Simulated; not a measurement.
# V_O(1) in HfO₂ by r²SCAN and HSE06

An O vacancy (V_O(1)) in HfO₂ (P2₁/c), in a supercell of 96 atoms, run with r²SCAN and with HSE06, both on r²SCAN geometries, the first with 2 × 2 × 2 k-points, the second with the zone centre alone. Chemical potentials are those of the pure elements in each functional. For O this is the O-rich limit, where the defect costs the most; other conditions shift all charge states alike. Each panel has its own valence edge at zero. The table lists the levels that lie inside the gap in both.

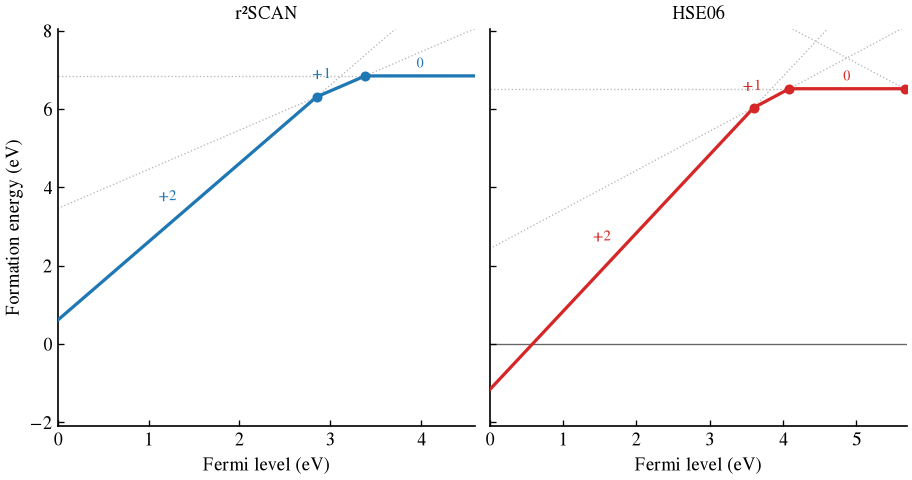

| level above the valence edge (eV) | r²SCAN | HSE06 |
| --- | --- | --- |
| ε(+2/+1) | 2.85 | 3.60 |
| ε(+1/0) | 3.39 | 4.09 |
| gap | 4.60 | 5.69 |

The gap opens from 4.60 eV in r²SCAN to 5.69 eV in HSE06. Through the gap the lowest state goes +2 → +1 → 0 in r²SCAN and +2 → +1 → 0 → −1 in HSE06. Of the levels inside both gaps, counted from each one's valence edge, ε(+2/+1) moves the most, up by 0.75 eV. Under these conditions the neutral defect costs 6.84 eV in r²SCAN and 6.51 eV in HSE06. The k-points differ too, so differences of a tenth of an eV needn't come from the functional. Charge states from +2 to −1 were run. Charges whose carriers would sit in a band of the host aren't drawn. Levels within about 0.2 eV of a band edge can't be told from shallow ones in a cell of 96 atoms. Where a line runs below zero the crystal would take up the defect until the Fermi level has moved. Dotted lines continue the other charge states.

Values given without a source come from calculations.

Wall times in the study that this comes from, which may hold more runs than are used here, on shared hosts:

| run | level | formula | atoms | charge | k-mesh | cutoff | hardware | runs | wall time |
| --- | --- | --- | --- | --- | --- | --- | --- | --- | --- |
| cell relaxation | r2SCAN | HfO2 | 12 | 0 | 6×6×6 | 500 eV | 1 × NVIDIA GB200 with 32 threads of Arm Neoverse V2 | 1 | 7.5 s |
| relaxation of atoms | r2SCAN | HfO2; Hf32O63 | 24 to 96 | 0 to +2 | 1×1×1 to 1×2×2 | 500 eV | 1 × NVIDIA GB200 with 32 threads of Arm Neoverse V2 | 5 | 2.3 to 6.8 s each |
| SCF | r2SCAN | HfO2 | 12 to 96 | 0 | 1×1×1 to 6×6×6 | 500 eV | 1 × NVIDIA GB200 with 32 threads of Arm Neoverse V2 | 2 | 1.9 to 2.2 s each |
| relaxation of atoms | r2SCAN, spin-polarised | Hf32O63 | 95 | -1 to +1 | 1×1×1 | 500 eV | 1 × NVIDIA GB200 with 32 threads of Arm Neoverse V2 | 2 | 9.7 s each |
| SCF and fields at the nuclei, from a saved state | r2SCAN, spin-polarised | Hf32O63 | 95 | -1 to +1 | 2×2×2 | 500 eV | 1 × NVIDIA GB200 with 32 threads of Arm Neoverse V2 | 2 | 14 to 15 s each |
| SCF, from a saved state | r2SCAN | Hf32O63 | 95 | 0 to +2 | 2×2×2 | 500 eV | 1 × NVIDIA GB200 with 32 threads of Arm Neoverse V2 | 2 | 5.6 to 5.8 s each |
| SCF and bands | r2SCAN | HfO2 | 24 | 0 | 2×4×4 | 500 eV | 1 × NVIDIA GB200 with 32 threads of Arm Neoverse V2 | 1 | 6.3 s |
| place-levels (post-processing) | r2SCAN | Hf32O63 | 95 | 0 | – | – | 32 threads of Arm Neoverse V2 | 1 | 0.27 s |
| SCF and fields at the nuclei | HSE06, spin-polarised | Hf32O63 | 95 | -1 to +1 | 1×1×1 | 420 eV | 1 × NVIDIA GB200 with 32 threads of Arm Neoverse V2 | 2 | 24 s each |
| SCF | HSE06 | Hf32O63 | 95 | 0 to +2 | 1×1×1 | 420 eV | 1 × NVIDIA GB200 with 32 threads of Arm Neoverse V2 | 2 | 9.7 to 10 s each |
| SCF and bands | HSE06 | HfO2 | 12 | 0 | 2×2×2 | 420 eV | 1 × NVIDIA GB200 with 32 threads of Arm Neoverse V2 | 1 | 1.9 min |
| place-levels (post-processing) | HSE06 | Hf32O63 | 95 | 0 | – | – | 32 threads of Arm Neoverse V2 | 1 | 0.25 s |

Each time is that of one step. Some steps read the files of earlier runs, which need not all be listed here.
